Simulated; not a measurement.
# Bands of Bi₂Te₃ along high-symmetry lines

Tellurobismuthite (Bi₂Te₃) in the trigonal space group R3̄m, a = 4.386 Å and c = 30.497 Å. The plot shows bands calculated with the PBE functional (a plane-wave cutoff of 294 eV and 9 × 9 × 9 k-points). Dots are the computed points. Zero is the top of the valence band.

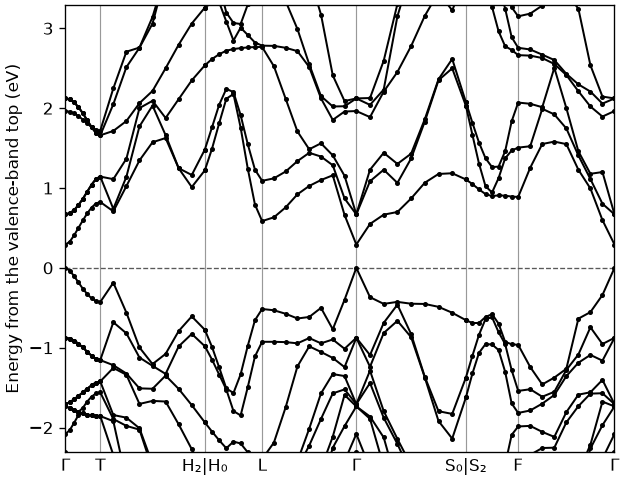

Both band edges lie at Γ on this path. The smallest gap on the path, 0.29 eV, is a vertical one to within 0.01 eV. The run leaves out spin–orbit coupling, which for Bi and Te splits and shifts bands noticeably.

Run times and hardware (PBE, Bi2Te3, 5 atoms, k-mesh 9×9×9, cutoff 294 eV), all on 4 threads of Arm Neoverse V1, shared host:

| run | dense mesh | wall time |
| --- | --- | --- |
| SCF | – | 6.9 s |
| SCF, dense-mesh levels and bands, from a saved state | 12×12×12 | 16 s |
